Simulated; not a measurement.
# CH₂OZn: one molecule under many settings

Aim: run CH₂OZn under a spread of inputs, and see what each costs and gives.

Computed with an electronic-structure code, Gaussian basis. Level: the settings change from run to run.

## 1. The relaxed structure

The geometry comes from an earlier relaxation with PBE0-D4 in a triple-zeta def2 set; it is a stationary point.

5 atoms, charge 0, spin multiplicity 1.

Atoms are counted from 1 here; the program's logs count them from 0.

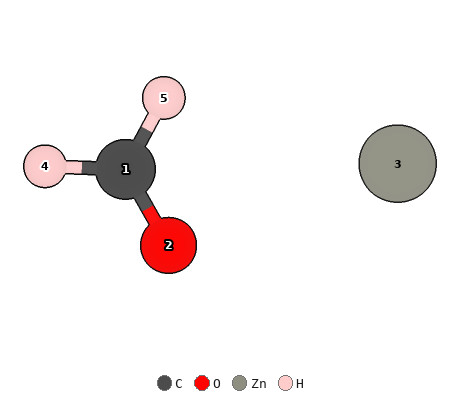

The structure; carbon dark grey, oxygen red, zinc grey, hydrogen pink; atoms are numbered from 1 in the order of the file.

## 2. revPBE0/def2-mTZVP

Options: multiplicity 3, D3(BJ) with three-body dispersion, high accuracy.

The input, in.yaml:

```yaml
crystal:
  periodic: [false, false, false]
  atoms:
    - {symbol: C, position_ang: [-0.403264, 0.421953, -0.458864]}
    - {symbol: O, position_ang: [-0.922645, -0.515965, 0.071874]}
    - {symbol: Zn, position_ang: [1.673485, -1.741271, 1.782545]}
    - {symbol: H, position_ang: [-0.965564, 1.098369, -1.132181]}
    - {symbol: H, position_ang: [0.667888, 0.663416, -0.304773]}
basis:
  gaussian: {orbitals: def2-mTZVP}
magnetization: {spin_polarized: true, initial_magnetization: 2}
hamiltonian: {xc: {name: revPBE0}, dispersion: d3bjatm}
accuracy: high
```

Launch:

```bash
dft run in.yaml --threads 2 --pin off --events-out ev --progress --plain --max-ram 4352MiB
```

The program printed:

```text
Functional definition: revPBE0
  name "revPBE0"
  cite "Zhang & Yang, Phys. Rev. Lett. 80, 890 (1998) doi:10.1103/PhysRevLett.80.890"
  cite "Adamo & Barone, J. Chem. Phys. 110, 6158 (1999) doi:10.1063/1.478522"
  cite "Perdew, Burke & Ernzerhof, Phys. Rev. Lett. 77, 3865 (1996) doi:10.1103/PhysRevLett.77.3865"
  parameter a = 0.25
  parameter kappa = 1.245
  parameter beta = 0.06672455060314922
  exchange = (1 - a)*pbe_x(kappa = kappa, mu = beta*pi^2/3) + a*exact_x
  correlation = pbe_c(beta = beta)
1598 factors; integrals over basis functions are off by at most 2.2e-8 eV
mean field evaluation 1: about -51517.0391 eV, gradient 4.4e1 eV
mean field evaluation 2: about -51234.5066 eV, gradient 1.4e2 eV
mean field evaluation 4: about -51510.0957 eV, gradient 4.9e1 eV
mean field evaluation 8: about -51527.5951 eV, gradient 7.1e0 eV
mean field evaluation 16: about -51527.8791 eV, gradient 4.8e-2 eV
mean field evaluation 32: about -51527.8791 eV, gradient 2.4e-7 eV
mean field -51527.87913840 eV, -1893.6146314852 hartree, gradient 3.4e-8 eV, S^2 2.007280; 0 other end points of the search recorded, 0 dependent functions left out
reference -51527.87914149 eV, -1893.6146315989 hartree; 24, 22 occupied and 58, 60 virtual orbitals, 1598 factors
Total energy: -51528.01947213 eV, -1893.6197886548 hartree
```

It took 6.5 s on 2 threads of Arm Neoverse V2, shared host; peak memory 0.34 GiB.

⟨S²⟩ 2.007.

## 3. rPW86-PBE/6-31G*

Set apart from the defaults: charge -1, multiplicity 2, rVV10 dispersion, high accuracy.

Edit in.yaml of step 2 so:

```diff
@@ -9,5 +9,6 @@
 basis:
-  gaussian: {orbitals: def2-mTZVP}
-magnetization: {spin_polarized: true, initial_magnetization: 2}
-hamiltonian: {xc: {name: revPBE0}, dispersion: d3bjatm}
+  gaussian: {orbitals: "6-31G*"}
+total_charge: -1
+magnetization: {spin_polarized: true, initial_magnetization: 1}
+hamiltonian: {xc: {name: rPW86-PBE}, dispersion: rvv10}
 accuracy: high
```

The command is unchanged.

The program printed:

```text
Functional definition: rPW86-PBE+rVV10
  name "rPW86-PBE+rVV10"
  cite "Murray, Lee & Langreth, J. Chem. Theory Comput. 5, 2754 (2009) doi:10.1021/ct900365q"
  cite "Perdew, Burke & Ernzerhof, Phys. Rev. Lett. 77, 3865 (1996) doi:10.1103/PhysRevLett.77.3865"
  cite "Vydrov & Van Voorhis, J. Chem. Phys. 133, 244103 (2010) doi:10.1063/1.3521275"
  cite "Sabatini, Gorni & de Gironcoli, Phys. Rev. B 87, 041108(R) (2013) doi:10.1103/PhysRevB.87.041108"
  parent "pbe"
  exchange = rpw86_x
  correlation = pbe_c + rvv10(6.3, 0.0093)
1295 factors; integrals over basis functions are off by at most 3.5e-9 eV
mean field evaluation 1: about -51544.2956 eV, gradient 2.3e1 eV
mean field evaluation 2: about -51514.5366 eV, gradient 6.4e1 eV
mean field evaluation 4: about -51544.7048 eV, gradient 1.7e1 eV
mean field evaluation 8: about -51545.7907 eV, gradient 1.1e1 eV
mean field evaluation 16: about -51547.4335 eV, gradient 2.6e-3 eV
mean field evaluation 32: about -51547.2612 eV, gradient 3.8e0 eV
mean field evaluation 64: about -51547.4320 eV, gradient 2.5e-2 eV
mean field evaluation 96: about -51547.1270 eV, gradient 5.2e-1 eV
mean field -51547.43352774 eV, -1894.3332420390 hartree, gradient 2.2e-8 eV, S^2 0.750621; 7 other end points of the search recorded, 0 dependent functions left out
reference -51547.43353841 eV, -1894.3332424310 hartree; 24, 23 occupied and 46, 47 virtual orbitals, 1295 factors
Total energy: -51547.43353841 eV, -1894.3332424310 hartree
```

It took 2.8 min on 2 threads of Arm Neoverse V2, shared host; peak memory 0.46 GiB.

⟨S²⟩ 0.751.

## 4. PBE/x2c-TZVPPall

This run has unrestricted orbitals, a grid of angular degree 11, relativity set to scalar.

Edit in.yaml of step 3 so:

```diff
@@ -9,6 +9,5 @@
 basis:
-  gaussian: {orbitals: "6-31G*"}
-total_charge: -1
-magnetization: {spin_polarized: true, initial_magnetization: 1}
-hamiltonian: {xc: {name: rPW86-PBE}, dispersion: rvv10}
-accuracy: high
+  gaussian: {orbitals: x2c-TZVPPall, final_grid: {core_spheres: 5, valence_spheres: 4, degree: 11}}
+magnetization: {spin_polarized: true, initial_magnetization: 0}
+hamiltonian: {xc: {name: PBE}, pseudopotentials: {relativity: scalar}}
+output: {forces: true}
```

Same command.

The program printed:

```text
Functional definition: PBE
  name "PBE"
  cite "Perdew, Burke & Ernzerhof, Phys. Rev. Lett. 77, 3865 (1996) doi:10.1103/PhysRevLett.77.3865"
  parent pbe
  parameter kappa = 0.804
  parameter beta = 0.06672455060314922
  exchange = pbe_x(kappa = kappa, mu = beta*pi^2/3)
  correlation = pbe_c(beta = beta)
938 factors; their error is unknown
mean field evaluation 1: about -51928.5621 eV, gradient 7.9e1 eV
mean field evaluation 2: about -51125.3045 eV, gradient 2.5e2 eV
mean field evaluation 4: about -51922.0587 eV, gradient 7.4e1 eV
mean field evaluation 8: about -51977.9733 eV, gradient 7.8e-1 eV
mean field evaluation 16: about -51977.9483 eV, gradient 2.8e-3 eV
mean field -51977.94831266 eV, -1910.1543685714 hartree, gradient 2.7e-5 eV, S^2 0.000000; 0 other end points of the search recorded, 0 dependent functions left out
the calculation of the forces begins
reference -51977.94833353 eV, -1910.1543693385 hartree; 23, 23 occupied and 131, 131 virtual orbitals, 938 factors
Total energy: -51977.94833353 eV, -1910.1543693385 hartree
Relativity: scalar
Atom 0 at    -0.403264     0.421953    -0.458864 Å, force     0.310766     0.669642    -0.397861 eV/Å
Atom 1 at    -0.922645    -0.515965     0.071874 Å, force    -0.509896    -0.906792     0.510780 eV/Å
Atom 2 at     1.673485    -1.741271     1.782545 Å, force     0.013845     0.005339     0.000380 eV/Å
Atom 3 at    -0.965564     1.098369    -1.132181 Å, force    -0.120434     0.177364    -0.168031 eV/Å
Atom 4 at     0.667888     0.663416    -0.304773 Å, force     0.305718     0.054448     0.054731 eV/Å
Dipole moment:     0.105042     0.353441    -0.228169 e Å
```

Wall time 1.5 s (2 threads of Arm Neoverse V2, shared host).

Largest force 1.159 eV/Å, dipole 2.08 D, ⟨S²⟩ 0.000.

## 5. B3LYP/ANO-RCC-VTZP

Set apart from the defaults: multiplicity 3, restricted open-shell orbitals.

The input, in.yaml:

```yaml
crystal:
  periodic: [false, false, false]
  atoms:
    - {symbol: C, position_ang: [-0.403264, 0.421953, -0.458864]}
    - {symbol: O, position_ang: [-0.922645, -0.515965, 0.071874]}
    - {symbol: Zn, position_ang: [1.673485, -1.741271, 1.782545]}
    - {symbol: H, position_ang: [-0.965564, 1.098369, -1.132181]}
    - {symbol: H, position_ang: [0.667888, 0.663416, -0.304773]}
basis:
  gaussian: {orbitals: ANO-RCC-VTZP}
magnetization: {spin_polarized: false, initial_magnetization: 2}
hamiltonian: {xc: {name: B3LYP}}
```

The command is unchanged.

The program printed:

```text
Functional definition: B3LYP
  name "B3LYP"
  cite "Stephens, Devlin, Chabalowski & Frisch, J. Phys. Chem. 98, 11623 (1994) doi:10.1021/j100096a001"
  cite "Becke, Phys. Rev. A 38, 3098 (1988) doi:10.1103/PhysRevA.38.3098"
  cite "Lee, Yang & Parr, Phys. Rev. B 37, 785 (1988) doi:10.1103/PhysRevB.37.785"
  cite "Vosko, Wilk & Nusair, Can. J. Phys. 58, 1200 (1980) doi:10.1139/p80-159"
  parameter a0 = 0.2
  parameter ax = 0.72
  parameter ac = 0.81
  exchange = (1 - a0 - ax)*slater_x + ax*b88_x + a0*exact_x
  correlation = (1 - ac)*vwn_rpa_c + ac*lyp_c
1131 factors; their error is unknown
mean field evaluation 1: about -51974.0284 eV, gradient 6.8e1 eV
mean field evaluation 2: about -51677.6769 eV, gradient 2.1e2 eV
mean field evaluation 4: about -51971.1787 eV, gradient 6.6e1 eV
mean field evaluation 8: about -51986.6502 eV, gradient 8.1e0 eV
mean field evaluation 16: about -51982.4369 eV, gradient 3.0e1 eV
mean field evaluation 32: about -51987.0148 eV, gradient 1.9e0 eV
mean field evaluation 64: about -51982.8218 eV, gradient 1.4e0 eV
mean field -51987.11769715 eV, -1910.4913372361 hartree, gradient 7.9e-6 eV, S^2 2.000000; 3 other end points of the search recorded, 0 dependent functions left out
reference -51987.11795758 eV, -1910.4913468067 hartree; 24, 22 occupied and 123, 125 virtual orbitals, 1131 factors
Total energy: -51987.11795758 eV, -1910.4913468067 hartree
Relativity: scalar
```

Run time: 12 s. Hardware: 2 threads of Arm Neoverse V2, shared host; peak memory 0.55 GiB.

## 6. PBE-QIDH/def2-SVP

Set apart from the defaults: charge -1, multiplicity 2, high accuracy.

Edit in.yaml of step 5 so:

```diff
@@ -9,4 +9,6 @@
 basis:
-  gaussian: {orbitals: ANO-RCC-VTZP}
-magnetization: {spin_polarized: false, initial_magnetization: 2}
-hamiltonian: {xc: {name: B3LYP}}
+  gaussian: {orbitals: def2-SVP}
+total_charge: -1
+magnetization: {spin_polarized: true, initial_magnetization: 1}
+hamiltonian: {xc: {name: PBE-QIDH}}
+accuracy: high
```

Launched as before.

The program printed:

```text
Functional definition: PBE-QIDH
  name "PBE-QIDH"
  cite "Brémond, Sancho-García, Pérez-Jiménez & Adamo, J. Chem. Phys. 141, 031101 (2014) doi:10.1063/1.4890314"
  cite "Perdew, Burke & Ernzerhof, Phys. Rev. Lett. 77, 3865 (1996) doi:10.1103/PhysRevLett.77.3865"
  parameter a = 3^(-1/3)
  parameter c = 1/3
  exchange = (1 - a)*pbe_x + a*exact_x
  correlation = (1 - c)*pbe_c + c*(mp2_os + mp2_ss)
1313 factors; integrals over basis functions are off by at most 6.8e-8 eV
mean field evaluation 1: about -51497.5534 eV, gradient 8.7e0 eV
mean field evaluation 2: about -51497.6100 eV, gradient 8.8e0 eV
mean field evaluation 4: about -51498.0120 eV, gradient 1.8e0 eV
mean field evaluation 8: about -51498.0230 eV, gradient 1.2e-1 eV
mean field evaluation 16: about -51498.0233 eV, gradient 4.7e-4 eV
mean field evaluation 32: about -51498.0233 eV, gradient 2.1e-7 eV
mean field -51498.02326064 eV, -1892.5174482147 hartree, gradient 8.3e-8 eV, S^2 0.757558; 0 other end points of the search recorded, 0 dependent functions left out
7 core orbitals not correlated: weight in the atoms' cores, before any rotation towards them, 1.000 or more for the frozen orbitals, at most 0.000 for the correlated occupied ones
reference -51498.02326165 eV, -1892.5174482519 hartree; 17, 16 occupied and 45, 46 virtual orbitals, 1313 factors
second order -20.03188811 eV of doubles, -0.00000000 eV of singles
Total energy: -51504.70055769 eV, -1892.7628343552 hartree
```

It took 6.5 s on 2 threads of Arm Neoverse V2, shared host; peak memory 0.28 GiB.

⟨S²⟩ 0.758.

## 7. B97M-V/STO-3G

Set apart from the defaults: coordinates scaled by 1.25, a grid of angular degree 23.

The input, in.yaml:

```yaml
crystal:
  periodic: [false, false, false]
  atoms:
    - {symbol: C, position_ang: [-0.504081, 0.527441, -0.573581]}
    - {symbol: O, position_ang: [-1.153306, -0.644957, 0.089843]}
    - {symbol: Zn, position_ang: [2.091856, -2.176589, 2.228182]}
    - {symbol: H, position_ang: [-1.206955, 1.372961, -1.415227]}
    - {symbol: H, position_ang: [0.834861, 0.829270, -0.380966]}
basis:
  gaussian: {orbitals: STO-3G, final_grid: {core_spheres: 8, valence_spheres: 7, degree: 23}}
hamiltonian: {xc: {name: B97M-V}}
```

The command is unchanged.

The program printed:

```text
Functional definition: B97M-V
  name "B97M-V"
  cite "Mardirossian & Head-Gordon, J. Chem. Phys. 142, 074111 (2015) doi:10.1063/1.4907719"
  cite "Becke, J. Chem. Phys. 107, 8554 (1997) doi:10.1063/1.475007"
  cite "Vydrov & Van Voorhis, J. Chem. Phys. 133, 244103 (2010) doi:10.1063/1.3521275"
  # Of w^i u^j: cxij and so on, Table III.
  parameter cx00 = 1.000
  parameter cx01 = 1.308
  parameter cx02 = 1.901
  parameter cx10 = 0.416
  parameter cx11 = 3.070
  parameter css00 = 1.000
  parameter css02 = -1.855
  parameter css10 = -5.668
  parameter css32 = -20.497
  parameter css42 = -20.364
  parameter cos00 = 1.000
  parameter cos01 = 1.573
  parameter cos03 = -6.298
  parameter cos10 = 2.535
  parameter cos32 = -6.427
  parameter b = 6.0
  parameter c = 0.01
  gx(w, u) = cx00 + cx01*u + cx02*u^2 + (cx10 + cx11*u)*w
  gss(w, u) = css00 + css02*u^2 + css10*w + (css32*w^3 + css42*w^4)*u^2
  gos(w, u) = cos00 + cos01*u + cos03*u^3 + cos10*w + cos32*w^3*u^2
  exchange = spin_sum(e_x_unif_s*gx(b97_w, b97_u_x))
  correlation = spin_sum(e_c_pw_mod_same_spin*gss(b97_w, b97_u_same))
      + integral(e_c_pw_mod_opposite_spin*gos(b97_w_opposite, b97_u_opposite)) + vv10(b, c)
316 factors; integrals over basis functions are off by at most 7.8e-5 eV
mean field evaluation 1: about -50077.7906 eV, gradient 4.2e1 eV
mean field evaluation 2: about -50457.6299 eV, gradient 1.2e2 eV
mean field evaluation 4: about -50555.5105 eV, gradient 4.8e1 eV
mean field evaluation 8: about -50844.1696 eV, gradient 8.3e1 eV
mean field evaluation 16: about -50913.4929 eV, gradient 1.8e1 eV
mean field evaluation 32: about -50915.3734 eV, gradient 1.4e-1 eV
mean field evaluation 64: about -50914.9750 eV, gradient 1.0e-1 eV
mean field evaluation 96: about -50914.9776 eV, gradient 5.7e-3 eV
mean field evaluation 128: about -50914.9784 eV, gradient 1.2e-2 eV
mean field evaluation 160: about -50914.9791 eV, gradient 2.2e-2 eV
mean field evaluation 192: about -50889.9814 eV, gradient 5.9e1 eV
mean field evaluation 224: about -50914.9714 eV, gradient 1.1e0 eV
mean field evaluation 256: about -50914.9785 eV, gradient 3.2e-3 eV
mean field evaluation 288: about -50915.0386 eV, gradient 1.3e0 eV
mean field evaluation 320: about -50914.9785 eV, gradient 9.4e-3 eV
mean field evaluation 352: about -50914.9368 eV, gradient 3.4e0 eV
mean field evaluation 384: about -50914.9761 eV, gradient 3.6e-2 eV
mean field evaluation 416: about -50914.8885 eV, gradient 1.0e1 eV
mean field evaluation 448: about -50905.1562 eV, gradient 4.1e1 eV
mean field evaluation 480: about -50914.9771 eV, gradient 5.8e-1 eV
mean field evaluation 512: about -50914.9785 eV, gradient 6.9e-3 eV
mean field evaluation 544: about -50914.9764 eV, gradient 3.9e-2 eV
mean field evaluation 576: about -50911.3519 eV, gradient 1.7e1 eV
mean field evaluation 608: about -50914.9788 eV, gradient 4.1e-2 eV
mean field evaluation 640: about -50914.9784 eV, gradient 1.1e-3 eV
mean field evaluation 672: about -50915.1478 eV, gradient 1.2e0 eV
mean field evaluation 704: about -50914.9674 eV, gradient 1.7e-1 eV
mean field evaluation 736: about -50914.9784 eV, gradient 1.1e-2 eV
mean field evaluation 768: about -50914.9791 eV, gradient 2.3e-2 eV
mean field -50914.97849097 eV, -1871.0909481311 hartree, gradient 2.5e-6 eV, S^2 0.000000; 10 other end points of the search recorded, 0 dependent functions left out
reference -50914.97851410 eV, -1871.0909489814 hartree; 23, 23 occupied and 7, 7 virtual orbitals, 316 factors
Total energy: -50914.97851410 eV, -1871.0909489814 hartree
```

Run time: 5.6 min. Hardware: 2 threads of Arm Neoverse V2, shared host.

## 8. wB97X-V/def2-TZVPP

This run has charge -1, multiplicity 2.

The input, in.yaml:

```yaml
crystal:
  periodic: [false, false, false]
  atoms:
    - {symbol: C, position_ang: [-0.403264, 0.421953, -0.458864]}
    - {symbol: O, position_ang: [-0.922645, -0.515965, 0.071874]}
    - {symbol: Zn, position_ang: [1.673485, -1.741271, 1.782545]}
    - {symbol: H, position_ang: [-0.965564, 1.098369, -1.132181]}
    - {symbol: H, position_ang: [0.667888, 0.663416, -0.304773]}
basis:
  gaussian: {orbitals: def2-TZVPP}
total_charge: -1
magnetization: {spin_polarized: true, initial_magnetization: 1}
hamiltonian: {xc: {name: wB97X-V}}
output: {forces: true}
```

The command is unchanged.

The program printed:

```text
Functional definition: wB97X-V
  name "wB97X-V"
  cite "Mardirossian & Head-Gordon, Phys. Chem. Chem. Phys. 16, 9904 (2014) doi:10.1039/C3CP54374A"
  cite "Becke, J. Chem. Phys. 107, 8554 (1997) doi:10.1063/1.475007"
  cite "Vydrov & Van Voorhis, J. Chem. Phys. 133, 244103 (2010) doi:10.1063/1.3521275"
  parameter omega = 0.3/bohr
  parameter cx = 0.167
  parameter cx1 = 0.603
  parameter cx2 = 1.194
  parameter css0 = 0.556
  parameter css1 = -0.257
  parameter cos0 = 1.219
  parameter cos1 = -1.850
  parameter b = 6.0
  parameter c = 0.01
  exchange = spin_sum(e_x_unif_sr(omega)*poly(b97_u_x, 1 - cx, cx1, cx2)) + cx*exact_x_sr(omega) + exact_x_lr(omega)
  correlation = spin_sum(e_c_pw_same_spin*poly(b97_u_same, css0, css1))
      + integral(e_c_pw_opposite_spin*poly(b97_u_opposite, cos0, cos1)) + vv10(b, c)
985 factors; their error is unknown
177 factors; integrals over basis functions are off by at most 3.2e-5 eV
mean field evaluation 1: about -51529.3465 eV, gradient 1.5e1 eV
mean field evaluation 2: about -51529.3787 eV, gradient 2.0e1 eV
mean field evaluation 4: about -51529.8721 eV, gradient 5.5e-1 eV
mean field evaluation 8: about -51529.9330 eV, gradient 2.0e-1 eV
mean field evaluation 16: about -51529.9336 eV, gradient 6.0e-3 eV
mean field evaluation 32: about -51529.9336 eV, gradient 5.3e-5 eV
mean field evaluation 64: about -51529.8903 eV, gradient 2.6e0 eV
mean field -51529.93357167 eV, -1893.6901305153 hartree, gradient 4.2e-7 eV, S^2 0.752789; 6 other end points of the search recorded, 0 dependent functions left out
the calculation of the forces begins
reference -51529.93357111 eV, -1893.6901304950 hartree; 24, 23 occupied and 130, 131 virtual orbitals, 985 factors
Total energy: -51529.93357111 eV, -1893.6901304950 hartree
Atom 0 at    -0.403264     0.421953    -0.458864 Å, force     2.923376     4.733715    -2.585308 eV/Å
Atom 1 at    -0.922645    -0.515965     0.071874 Å, force    -3.011477    -5.427958     3.069479 eV/Å
Atom 2 at     1.673485    -1.741271     1.782545 Å, force    -0.182279     0.177031    -0.186937 eV/Å
Atom 3 at    -0.965564     1.098369    -1.132181 Å, force     0.063700     0.262646    -0.173207 eV/Å
Atom 4 at     0.667888     0.663416    -0.304773 Å, force     0.206680     0.254566    -0.124028 eV/Å
Dipole moment:     0.932453    -0.641138     0.762583 e Å
```

It took 45 s on 2 threads of Arm Neoverse V2, shared host; peak memory 0.69 GiB.

Largest force 6.925 eV/Å, ⟨S²⟩ 0.753.

## 9. All runs side by side

| level | charge | multiplicity | geometry | functions | energy (eV) | time |
| --- | --- | --- | --- | --- | --- | --- |
| revPBE0/def2-mTZVP | 0 | 3 | relaxed | 82 | -51528.019 | 6.5 s |
| rPW86-PBE/6-31G* | -1 | 2 | relaxed | 70 | -51547.434 | 2.8 min |
| PBE/x2c-TZVPPall | 0 | 1 | relaxed | 154 | -51977.948 | 1.5 s |
| B3LYP/ANO-RCC-VTZP | 0 | 3 | relaxed | 147 | -51987.118 | 12 s |
| PBE-QIDH/def2-SVP | -1 | 2 | relaxed | 69 | -51504.701 | 6.5 s |
| B97M-V/STO-3G | 0 | 1 | scaled | 30 | -50914.979 | 5.6 min |
| wB97X-V/def2-TZVPP | -1 | 2 | relaxed | 154 | -51529.934 | 45 s |

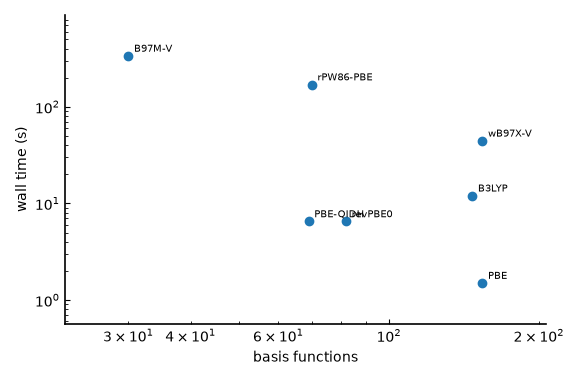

Wall time against the number of basis functions (shared host).

## 10. What came out

| quantity | value |
| --- | --- |
| runs | 7 |
| quickest | PBE/x2c-TZVPPall, 1.5 s |
| slowest | B97M-V/STO-3G, 5.6 min |

In words: The runs differ in state or geometry as well as level, so their energies can't be set against each other. Run time spans a factor of 224, from PBE/x2c-TZVPPall to B97M-V/STO-3G. The jobs differ in tasks and options as well as level. At the PBE0-D4/def2-TZVP geometry and in the same state, runs without warnings or point charges leave forces up to 1.16 eV/Å (PBE/x2c-TZVPPall).
